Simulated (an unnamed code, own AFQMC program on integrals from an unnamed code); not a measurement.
# AlSiH (singlet): AFQMC on the coupled-cluster ladder, cc-pVDZ

Aim: compute AlSiH (singlet) with auxiliary-field quantum Monte Carlo on the same integrals as coupled cluster, and set the energies side by side.

Method: cc-pVDZ, frozen cores; program: unnamed code, Gaussian basis, and an in-house AFQMC program on its integrals; all values are calculated.

The runs, in order: CCSD(T) on RHF; CCSDT(Q) on RHF; PBE (unrestricted); CCSDTQ on RHF; CCSD(T) on RHF; CCSD(T) on RHF; r2SCAN (unrestricted); PBE0 (unrestricted); PBE (unrestricted); B3LYP (unrestricted); r2SCAN (unrestricted); wB97M-V (unrestricted); B2PLYP (unrestricted); PBE0 (unrestricted); B3LYP (unrestricted); wB97M-V (unrestricted); B2PLYP (unrestricted); Phaseless AFQMC, CISD trial on RHF; Phaseless AFQMC, single-determinant trial on RHF; Free-projection AFQMC, CISD trial on RHF; Phaseless AFQMC, first-order trial on RHF; Phaseless AFQMC, CISD trial on RHF; UHF; CCSD(T) on UHF; CCSDT(Q) on UHF; CCSDTQ on UHF; Phaseless AFQMC, single-determinant trial on UHF; Free-projection AFQMC, CISD trial on UHF; Phaseless AFQMC, first-order trial on UHF; Phaseless AFQMC, CISD trial on UHF.

2 further runs of the same task are left out: 2 that didn't finish. Runs told in other sessions of the task aren't counted.

## Step 1: The system

The geometry is a PBE0/def2-TZVP stationary point (not a proven minimum).

3 atoms, charge 0, spin multiplicity 1.

Atoms are counted from 1 here; the program's logs count them from 0.

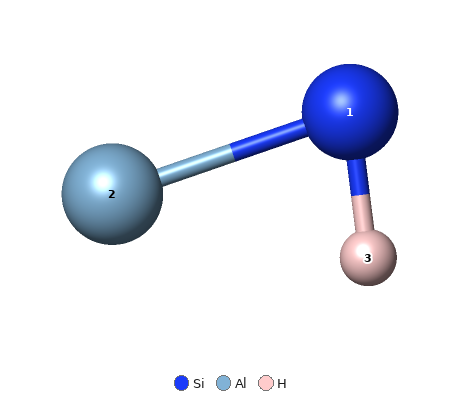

The geometry (silicon blue, aluminium light blue, hydrogen pink); atoms are numbered from 1 in the order of the file.

## Step 2: CCSD(T) on RHF

in.yaml

```yaml
crystal:
  periodic: [false, false, false]
  atoms:
    - {symbol: Si, position_ang: [0.000000, -0.066010, 1.277710]}
    - {symbol: Al, position_ang: [0.000000, 0.014356, -1.367591]}
    - {symbol: H, position_ang: [0.000000, 1.455013, 1.006599]}
basis:
  gaussian: {orbitals: cc-pVDZ}
magnetization: {spin_polarized: false}
correlation: {method: ccsd_t, electrons: outside_noble_gas, hamiltonian_folder: ham}
```

The run is started by

```
$ dft run in.yaml --threads 1 --pin off --events-out ev --progress --plain --max-ram 24576MiB --backend cuda --devices 0, --max-vram 18GiB
```

Output (excerpt; [...] marks lines left out):

```text
Functional definition: HF
  name "HF"
  cite "Fock, Z. Phys. 61, 126 (1930) doi:10.1007/BF01340294"
  parent pbe
[...]
411 factors; integrals over basis functions are off by at most 1.2e-3 eV
[...]
mean field -14458.14432376 eV, -531.3270038159 hartree, gradient 1.7e-6 eV, S^2 0.000000; 9 other end points of the search recorded, 0 dependent functions left out; unrestricted orbitals would lower it
[...]
determinant -14458.14432376 eV, -531.3270038159 hartree, with singles and doubles -14462.56589981 eV, -531.4894937388 hartree
determinant -14457.02792040 eV, -531.2859767491 hartree, with singles and doubles -14461.98265341 eV, -531.4680598289 hartree
10 core orbitals not correlated: weight in the atoms' cores, before any rotation towards them, 1.000 or more for the frozen orbitals, at most 0.000 for the correlated occupied ones
reference -14458.14432376 eV, -531.3270038159 hartree; 4, 4 occupied and 27, 27 virtual orbitals, 411 factors
second order -3.33187122 eV of doubles, -0.00000000 eV of singles
cycle   1  -4.42154671 eV  change    2.9e-5 eV  update   2.8e-3
[...]
cycle   9  -4.42279378 eV  change    6.5e-6 eV  update   6.0e-6
perturbative correction -0.13904924 eV, -0.0051099654 hartree
Total energy: -14462.70616678 eV, -531.4946484548 hartree
```

Wall time 3.9 s (1 × NVIDIA H100 80GB HBM3 with 1 thread of AMD EPYC 7R13 (Zen 3), shared host); peak host memory 1.5 GiB.

From the report: correlation -4.5618 eV; T1 0.018; largest double amplitude 0.10.

This run also writes the integrals to the folder ham.

## Step 3: CCSDT(Q) on RHF

in.yaml, as its differences from that of step 2:

```diff
@@ -9,2 +9,2 @@
 magnetization: {spin_polarized: false}
-correlation: {method: ccsd_t, electrons: outside_noble_gas, hamiltonian_folder: ham}
+correlation: {method: ccsdt_q, electrons: outside_noble_gas}
```

Same command.

Output (excerpt; [...] marks lines left out):

```text
Functional definition: HF
  name "HF"
  cite "Fock, Z. Phys. 61, 126 (1930) doi:10.1007/BF01340294"
  parent pbe
[...]
780 factors; integrals over basis functions are off by at most 1.8e-7 eV
[...]
mean field -14458.14433730 eV, -531.3270043136 hartree, gradient 6.2e-7 eV, S^2 0.000000; 9 other end points of the search recorded, 0 dependent functions left out; unrestricted orbitals would lower it
[...]
reference -14458.14433730 eV, -531.3270043136 hartree; 4, 4 occupied and 27, 27 virtual orbitals, 780 factors
second order -3.33192571 eV of doubles, -0.00000000 eV of singles
cycle   1  -4.04105417 eV  change   -7.1e-1 eV  update   9.7e-2
[...]
cycle  28  -4.60717484 eV  change   -4.7e-7 eV  update   7.7e-7
perturbative correction -0.01587730 eV, -0.0005834799 hartree
Total energy: -14462.76738944 eV, -531.4968983460 hartree
```

It took 5.5 s on 1 × NVIDIA H100 80GB HBM3 with 1 thread of AMD EPYC 7R13 (Zen 3), shared host; peak host memory 1.5 GiB.

From the report: correlation -4.6231 eV; T1 0.018; largest double amplitude 0.24.

## Step 4: PBE (unrestricted)

in.yaml, as its differences from that of step 3:

```diff
@@ -8,3 +8,4 @@
   gaussian: {orbitals: cc-pVDZ}
-magnetization: {spin_polarized: false}
-correlation: {method: ccsdt_q, electrons: outside_noble_gas}
+magnetization: {spin_polarized: true, initial_magnetization: 0}
+hamiltonian: {xc: {name: PBE}}
+output: {orbitals: {seedname: orbitals}}
```

The run is started by

```
$ dft run in.yaml --threads 1 --pin off --events-out ev --progress --plain --max-ram 8192MiB --backend cpu
```

Output (excerpt; [...] marks lines left out):

```text
Functional definition: PBE
  name "PBE"
  cite "Perdew, Burke & Ernzerhof, Phys. Rev. Lett. 77, 3865 (1996) doi:10.1103/PhysRevLett.77.3865"
  parent pbe
[...]
411 factors; integrals over basis functions are off by at most 1.2e-3 eV
[...]
mean field -14480.14829263 eV, -532.1356347572 hartree, gradient 1.3e-6 eV, S^2 1.000880; 13 other end points of the search recorded, 0 dependent functions left out
reference -14480.14832332 eV, -532.1356358848 hartree; 14, 14 occupied and 27, 27 virtual orbitals, 411 factors
Total energy: -14480.14832332 eV, -532.1356358848 hartree
```

It took 10 s on 1 thread of AMD EPYC 7R13 (Zen 3), shared host; peak memory 1.5 GiB.

From the report: ⟨S²⟩ of the determinant 1.001 (pure singlet: 0.00). The determinant of PBE (⟨S²⟩ 1.00) is far from a pure spin state, so its energy mixes those of several spin states; that is harmless only where they are near-degenerate.

## Step 5: CCSDTQ on RHF

in.yaml, as its differences from that of step 4:

```diff
@@ -8,4 +8,3 @@
   gaussian: {orbitals: cc-pVDZ}
-magnetization: {spin_polarized: true, initial_magnetization: 0}
-hamiltonian: {xc: {name: PBE}}
-output: {orbitals: {seedname: orbitals}}
+magnetization: {spin_polarized: false}
+correlation: {method: ccsdtq, electrons: outside_noble_gas}
```

The run is started by

```
$ dft run in.yaml --threads 1 --pin off --events-out ev --progress --plain --max-ram 24576MiB --backend cuda --devices 0, --max-vram 18GiB
```

Output (excerpt; [...] marks lines left out):

```text
Functional definition: HF
  name "HF"
  cite "Fock, Z. Phys. 61, 126 (1930) doi:10.1007/BF01340294"
  parent pbe
[...]
780 factors; integrals over basis functions are off by at most 1.8e-7 eV
[...]
mean field -14458.14433730 eV, -531.3270043136 hartree, gradient 6.2e-7 eV, S^2 0.000000; 9 other end points of the search recorded, 0 dependent functions left out; unrestricted orbitals would lower it
[...]
10 core orbitals not correlated: weight in the atoms' cores, before any rotation towards them, 1.000 or more for the frozen orbitals, at most 0.000 for the correlated occupied ones
reference -14458.14433730 eV, -531.3270043136 hartree; 4, 4 occupied and 27, 27 virtual orbitals, 780 factors
second order -3.33192571 eV of doubles, -0.00000000 eV of singles
cycle   1  -4.04105417 eV  change   -7.1e-1 eV  update   9.7e-2
[...]
cycle  29  -4.62815945 eV  change    2.1e-7 eV  update   8.2e-7
Total energy: -14462.77249675 eV, -531.4970860364 hartree
```

It took 6.5 s on 1 × NVIDIA H100 80GB HBM3 with 1 thread of AMD EPYC 7R13 (Zen 3), shared host; peak host memory 1.5 GiB.

From the report: correlation -4.6282 eV; T1 0.018; largest double amplitude 0.30.

## Step 6: CCSD(T) on RHF

in.yaml, as its differences from that of step 5:

```diff
@@ -7,4 +7,4 @@
 basis:
-  gaussian: {orbitals: cc-pVDZ}
+  gaussian: {orbitals: def2-TZVPP}
 magnetization: {spin_polarized: false}
-correlation: {method: ccsdtq, electrons: outside_noble_gas}
+correlation: {method: ccsd_t, electrons: outside_noble_gas}
```

The command is unchanged.

Output (excerpt; [...] marks lines left out):

```text
Functional definition: HF
  name "HF"
  cite "Fock, Z. Phys. 61, 126 (1930) doi:10.1007/BF01340294"
  parent pbe
[...]
582 factors; integrals over basis functions are off by at most 1.2e-3 eV
[...]
mean field -14458.34420741 eV, -531.3343494045 hartree, gradient 1.4e-6 eV, S^2 0.000000; 7 other end points of the search recorded, 0 dependent functions left out; unrestricted orbitals would lower it
[...]
reference -14458.34420741 eV, -531.3343494045 hartree; 4, 4 occupied and 84, 84 virtual orbitals, 582 factors
second order -4.10663116 eV of doubles, -0.00000000 eV of singles
cycle   1  -5.11638432 eV  change   -2.0e-1 eV  update   2.6e-2
[...]
cycle  12  -5.13566604 eV  change   -6.2e-6 eV  update   6.6e-6
perturbative correction -0.21698888 eV, -0.0079741943 hartree
Total energy: -14463.69686233 eV, -531.5310558447 hartree
```

It took 3 s on 1 × NVIDIA H100 80GB HBM3 with 1 thread of AMD EPYC 7R13 (Zen 3), shared host; peak host memory 1.5 GiB.

From the report: correlation -5.3527 eV; T1 0.018; largest double amplitude 0.10.

## Step 7: CCSD(T) on RHF

in.yaml, as its differences from that of step 6:

```diff
@@ -7,3 +7,3 @@
 basis:
-  gaussian: {orbitals: def2-TZVPP}
+  gaussian: {orbitals: "def2-QZVPP.json"}
 magnetization: {spin_polarized: false}
```

Same command.

Output (excerpt; [...] marks lines left out):

```text
Functional definition: HF
  name "HF"
  cite "Fock, Z. Phys. 61, 126 (1930) doi:10.1007/BF01340294"
  parent pbe
[...]
1000 factors; integrals over basis functions are off by at most 1.0e-3 eV
[...]
mean field -14458.74389639 eV, -531.3490377037 hartree, gradient 1.3e-6 eV, S^2 0.000000; 7 other end points of the search recorded, 0 dependent functions left out; unrestricted orbitals would lower it
[...]
reference -14458.74389639 eV, -531.3490377037 hartree; 4, 4 occupied and 156, 156 virtual orbitals, 1000 factors
second order -4.41573229 eV of doubles, -0.00000000 eV of singles
cycle   1  -5.30909770 eV  change   -2.8e-1 eV  update   3.4e-2
[...]
cycle  12  -5.34391692 eV  change   -5.3e-6 eV  update   7.6e-6
perturbative correction -0.24188769 eV, -0.0088892086 hartree
Total energy: -14464.32970100 eV, -531.5543122369 hartree
```

Wall time 3.6 s (1 × NVIDIA H100 80GB HBM3 with 1 thread of AMD EPYC 7R13 (Zen 3), shared host); peak host memory 1.5 GiB.

From the report: correlation -5.5858 eV; T1 0.019; largest double amplitude 0.09.

## Step 8: r2SCAN (unrestricted)

in.yaml, as its differences from that of step 7:

```diff
@@ -7,4 +7,4 @@
 basis:
-  gaussian: {orbitals: "def2-QZVPP.json"}
-magnetization: {spin_polarized: false}
-correlation: {method: ccsd_t, electrons: outside_noble_gas}
+  gaussian: {orbitals: cc-pVDZ}
+magnetization: {spin_polarized: true, initial_magnetization: 0}
+hamiltonian: {xc: {name: r2SCAN}}
```

The run is started by

```
$ dft run in.yaml --threads 1 --pin off --events-out ev --progress --plain --max-ram 8192MiB --backend cpu
```

Output (excerpt; [...] marks lines left out):

```text
Functional definition: r2SCAN
  name "r2SCAN"
  cite "Furness, Kaplan, Ning, Perdew & Sun, J. Phys. Chem. Lett. 11, 8208 (2020) doi:10.1021/acs.jpclett.0c02405"
  cite "Furness, Kaplan, Ning, Perdew & Sun, J. Phys. Chem. Lett. 11, 9248 (2020) doi:10.1021/acs.jpclett.0c03077"
  parent r2scan
[...]
411 factors; integrals over basis functions are off by at most 1.2e-3 eV
[...]
mean field -14486.30435271 eV, -532.3618657922 hartree, gradient 3.3e-6 eV, S^2 1.044599; 11 other end points of the search recorded, 0 dependent functions left out
reference -14486.30436435 eV, -532.3618662200 hartree; 14, 14 occupied and 27, 27 virtual orbitals, 411 factors
Total energy: -14486.30436435 eV, -532.3618662200 hartree
```

It took 17 s on 1 thread of AMD EPYC 7R13 (Zen 3), shared host; peak memory 1.5 GiB.

From the report: ⟨S²⟩ of the determinant 1.045 (pure singlet: 0.00). The determinant of r2SCAN (⟨S²⟩ 1.04) is far from a pure spin state, so its energy mixes those of several spin states; that is harmless only where they are near-degenerate.

## Step 9: PBE0 (unrestricted)

in.yaml, as its differences from that of step 8:

```diff
@@ -9,2 +9,3 @@
 magnetization: {spin_polarized: true, initial_magnetization: 0}
-hamiltonian: {xc: {name: r2SCAN}}
+hamiltonian: {xc: {name: PBE0}}
+output: {orbitals: {seedname: orbitals}}
```

Same command.

Output (excerpt; [...] marks lines left out):

```text
Functional definition: PBE0
  name "PBE0"
  cite "Adamo & Barone, J. Chem. Phys. 110, 6158 (1999) doi:10.1063/1.478522"
  cite "Perdew, Burke & Ernzerhof, Phys. Rev. Lett. 77, 3865 (1996) doi:10.1103/PhysRevLett.77.3865"
  parent pbe
[...]
411 factors; integrals over basis functions are off by at most 1.2e-3 eV
[...]
mean field -14481.45585909 eV, -532.1836869381 hartree, gradient 9.8e-6 eV, S^2 1.003141; 13 other end points of the search recorded, 0 dependent functions left out
reference -14481.45588197 eV, -532.1836877792 hartree; 14, 14 occupied and 27, 27 virtual orbitals, 411 factors
Total energy: -14481.45588197 eV, -532.1836877792 hartree
```

Wall time 7.5 s (1 thread of AMD EPYC 7R13 (Zen 3), shared host); peak memory 1.5 GiB.

From the report: ⟨S²⟩ of the determinant 1.003 (pure singlet: 0.00). The determinant of PBE0 (⟨S²⟩ 1.00) is far from a pure spin state, so its energy mixes those of several spin states; that is harmless only where they are near-degenerate.

## Step 10: PBE (unrestricted)

in.yaml, as its differences from that of step 9:

```diff
@@ -7,5 +7,5 @@
 basis:
-  gaussian: {orbitals: cc-pVDZ}
+  gaussian: {orbitals: def2-TZVP}
 magnetization: {spin_polarized: true, initial_magnetization: 0}
-hamiltonian: {xc: {name: PBE0}}
+hamiltonian: {xc: {name: PBE}}
 output: {orbitals: {seedname: orbitals}}
```

Same command.

Output (excerpt; [...] marks lines left out):

```text
Functional definition: PBE
  name "PBE"
  cite "Perdew, Burke & Ernzerhof, Phys. Rev. Lett. 77, 3865 (1996) doi:10.1103/PhysRevLett.77.3865"
  parent pbe
[...]
555 factors; their error is unknown
[...]
mean field -14480.53218147 eV, -532.1497424118 hartree, gradient 6.9e-6 eV, S^2 1.003427; 13 other end points of the search recorded, 0 dependent functions left out
reference -14480.53221361 eV, -532.1497435930 hartree; 14, 14 occupied and 66, 66 virtual orbitals, 555 factors
Total energy: -14480.53221361 eV, -532.1497435930 hartree
```

Wall time 14 s (1 thread of AMD EPYC 7R13 (Zen 3), shared host); peak memory 1.5 GiB.

From the report: ⟨S²⟩ of the determinant 1.003 (pure singlet: 0.00). The determinant of PBE (⟨S²⟩ 1.00) is far from a pure spin state, so its energy mixes those of several spin states; that is harmless only where they are near-degenerate.

## Step 11: B3LYP (unrestricted)

in.yaml, as its differences from that of step 10:

```diff
@@ -7,5 +7,4 @@
 basis:
-  gaussian: {orbitals: def2-TZVP}
+  gaussian: {orbitals: cc-pVDZ}
 magnetization: {spin_polarized: true, initial_magnetization: 0}
-hamiltonian: {xc: {name: PBE}}
-output: {orbitals: {seedname: orbitals}}
+hamiltonian: {xc: {name: B3LYP}}
```

The command is unchanged.

Output (excerpt; [...] marks lines left out):

```text
Functional definition: B3LYP
  name "B3LYP"
  cite "Stephens, Devlin, Chabalowski & Frisch, J. Phys. Chem. 98, 11623 (1994) doi:10.1021/j100096a001"
  cite "Becke, Phys. Rev. A 38, 3098 (1988) doi:10.1103/PhysRevA.38.3098"
  cite "Lee, Yang & Parr, Phys. Rev. B 37, 785 (1988) doi:10.1103/PhysRevB.37.785"
  cite "Vosko, Wilk & Nusair, Can. J. Phys. 58, 1200 (1980) doi:10.1139/p80-159"
[...]
411 factors; integrals over basis functions are off by at most 1.2e-3 eV
[...]
mean field -14489.00479227 eV, -532.4611051157 hartree, gradient 3.9e-6 eV, S^2 0.973375; 10 other end points of the search recorded, 0 dependent functions left out
reference -14489.00498753 eV, -532.4611122913 hartree; 14, 14 occupied and 27, 27 virtual orbitals, 411 factors
Total energy: -14489.00498753 eV, -532.4611122913 hartree
```

It took 8 s on 1 thread of AMD EPYC 7R13 (Zen 3), shared host; peak memory 1.5 GiB.

From the report: ⟨S²⟩ of the determinant 0.973 (pure singlet: 0.00). The determinant of B3LYP (⟨S²⟩ 0.97) is far from a pure spin state, so its energy mixes those of several spin states; that is harmless only where they are near-degenerate.

## Step 12: r2SCAN (unrestricted)

in.yaml, as its differences from that of step 11:

```diff
@@ -7,4 +7,4 @@
 basis:
-  gaussian: {orbitals: cc-pVDZ}
+  gaussian: {orbitals: def2-TZVP}
 magnetization: {spin_polarized: true, initial_magnetization: 0}
-hamiltonian: {xc: {name: B3LYP}}
+hamiltonian: {xc: {name: r2SCAN}}
```

Same command.

Output (excerpt; [...] marks lines left out):

```text
Functional definition: r2SCAN
  name "r2SCAN"
  cite "Furness, Kaplan, Ning, Perdew & Sun, J. Phys. Chem. Lett. 11, 8208 (2020) doi:10.1021/acs.jpclett.0c02405"
  cite "Furness, Kaplan, Ning, Perdew & Sun, J. Phys. Chem. Lett. 11, 9248 (2020) doi:10.1021/acs.jpclett.0c03077"
  parent r2scan
[...]
555 factors; their error is unknown
[...]
mean field -14486.63523471 eV, -532.3740254816 hartree, gradient 7.2e-6 eV, S^2 1.053427; 11 other end points of the search recorded, 0 dependent functions left out
reference -14486.63524798 eV, -532.3740259692 hartree; 14, 14 occupied and 66, 66 virtual orbitals, 555 factors
Total energy: -14486.63524798 eV, -532.3740259692 hartree
```

Run time: 31 s. Hardware: 1 thread of AMD EPYC 7R13 (Zen 3), shared host; peak memory 1.5 GiB.

From the report: ⟨S²⟩ of the determinant 1.053 (pure singlet: 0.00). The determinant of r2SCAN (⟨S²⟩ 1.05) is far from a pure spin state, so its energy mixes those of several spin states; that is harmless only where they are near-degenerate.

## Step 13: wB97M-V (unrestricted)

in.yaml, as its differences from that of step 12:

```diff
@@ -7,4 +7,5 @@
 basis:
-  gaussian: {orbitals: def2-TZVP}
+  gaussian: {orbitals: cc-pVDZ}
 magnetization: {spin_polarized: true, initial_magnetization: 0}
-hamiltonian: {xc: {name: r2SCAN}}
+hamiltonian: {xc: {name: wB97M-V}}
+output: {orbitals: {seedname: orbitals}}
```

Launched as before.

Output (excerpt; [...] marks lines left out):

```text
Functional definition: wB97M-V
  name "wB97M-V"
  cite "Mardirossian & Head-Gordon, J. Chem. Phys. 144, 214110 (2016) doi:10.1063/1.4952647"
  cite "Becke, J. Chem. Phys. 107, 8554 (1997) doi:10.1063/1.475007"
  cite "Vydrov & Van Voorhis, J. Chem. Phys. 133, 244103 (2010) doi:10.1063/1.3521275"
  # Of w^i u^j: cxij and so on, Table III.
[...]
  gx(w, u) = 1 - cx + cx01*u + cx10*w
[...]
411 factors; integrals over basis functions are off by at most 1.2e-3 eV
148 factors; integrals over basis functions are off by at most 1.1e-5 eV
[...]
mean field -14486.72358249 eV, -532.3772722026 hartree, gradient 4.6e-6 eV, S^2 0.846768; 9 other end points of the search recorded, 0 dependent functions left out
reference -14486.72361543 eV, -532.3772734132 hartree; 14, 14 occupied and 27, 27 virtual orbitals, 411 factors
Total energy: -14486.72361543 eV, -532.3772734132 hartree
```

Run time: 29 s. Hardware: 1 thread of AMD EPYC 7R13 (Zen 3), shared host; peak memory 1.5 GiB.

From the report: ⟨S²⟩ of the determinant 0.847 (pure singlet: 0.00). The determinant of wB97M-V (⟨S²⟩ 0.85) is far from a pure spin state, so its energy mixes those of several spin states; that is harmless only where they are near-degenerate.

## Step 14: B2PLYP (unrestricted)

in.yaml, as its differences from that of step 13:

```diff
@@ -9,3 +9,3 @@
 magnetization: {spin_polarized: true, initial_magnetization: 0}
-hamiltonian: {xc: {name: wB97M-V}}
-output: {orbitals: {seedname: orbitals}}
+hamiltonian: {xc: {name: B2PLYP}}
+correlation: {electrons: outside_noble_gas}
```

Same command.

Output (excerpt; [...] marks lines left out):

```text
Functional definition: B2PLYP
  name "B2PLYP"
  cite "Grimme, J. Chem. Phys. 124, 034108 (2006) doi:10.1063/1.2148954"
  cite "Becke, Phys. Rev. A 38, 3098 (1988) doi:10.1103/PhysRevA.38.3098"
  cite "Lee, Yang & Parr, Phys. Rev. B 37, 785 (1988) doi:10.1103/PhysRevB.37.785"
[...]
411 factors; integrals over basis functions are off by at most 1.2e-3 eV
[...]
mean field -14480.02236764 eV, -532.1310070992 hartree, gradient 3.3e-6 eV, S^2 0.999591; 14 other end points of the search recorded, 0 dependent functions left out
10 core orbitals not correlated: weight in the atoms' cores, before any rotation towards them, 1.000 or more for the frozen orbitals, at most 0.000 for the correlated occupied ones
reference -14480.02249027 eV, -532.1310116056 hartree; 4, 4 occupied and 27, 27 virtual orbitals, 411 factors
second order -3.96865547 eV of doubles, -0.00000000 eV of singles
Total energy: -14481.09402725 eV, -532.1703898632 hartree
```

Wall time 7.5 s (1 thread of AMD EPYC 7R13 (Zen 3), shared host); peak memory 1.5 GiB.

From the report: ⟨S²⟩ of the determinant 1.000 (pure singlet: 0.00). The determinant of B2PLYP (⟨S²⟩ 1.00) is far from a pure spin state, so its energy mixes those of several spin states; that is harmless only where they are near-degenerate.

[end of part 1 of 3]
